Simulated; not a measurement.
The site moment computed for EuZn2Ge2, space group I4/mmm.

Method: LDA with U = 6 eV on Eu f; plane-wave spin-polarised DFT, collinear, default PAW files, self-consistent single point. Settings: cutoff 420 eV, 12×6×12 k-mesh, Fermi-Dirac occupations, smearing width 0.05 eV, search for lower states off, initial order antiferro q=(0,1/2,0) +-, supercell matrix ([1, 0, 0], [0, 2, 0], [0, 0, 1]), start orbitals atoms, PAW set soft 2, starting moments 7 -7 0 0 0 0 0 0 0 0 μB. The program's warnings: filled band counts differ across k points. Functional: LDA with U = 6 eV on Eu f. The state is antiferromagnetic and need not be the lowest. The cell is a computed entry of a database, at its computed volume; whether it is the phase that this substance takes at low temperature was not checked, so the results belong to this structure alone. The program's own search for lower states was off in the run that this rests on. The 4f shell is half filled, so it carries no orbital moment to first order.

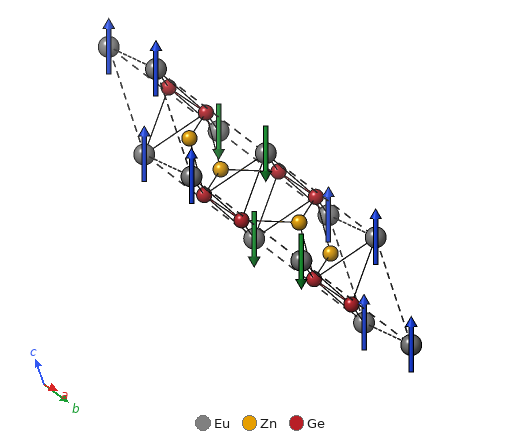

Site moment as arrows, the longest 6.93 μB. Up and down stand for the sign. Arrows give size and sign along the axis of quantisation, drawn up and down the page. The two directions have two colours. Bonds to atoms that aren't drawn are left out. Some periodic images of atoms are drawn too.

Q: Read off the main features.

Of the site moment by atom, the largest in size is 6.93 μB, on Eu1. By Hund's rule a half-filled 4f shell holds seven parallel spins, so Eu carries about 7 μB. Opposed moments of equal size cancel, so the cell has no net moment. Symmetry leaves 3 kinds of site among the 10 atoms, and equivalent atoms carry values of equal size.

Run time: 2.2 min on 4 threads of Intel Xeon Platinum 8488C (Sapphire Rapids), shared host (SCF, LDA+U, spin-polarised, EuZn2Ge2, 10 atoms, k-mesh 12×6×12, cutoff 420 eV).

[Hosts, paths, dates, database ids (printed as entryN), source tags and the programs' standing remarks are cut or masked in the printed files.]

[Where a cell is said to come from a database of computed structures, the database is the Materials Project.]
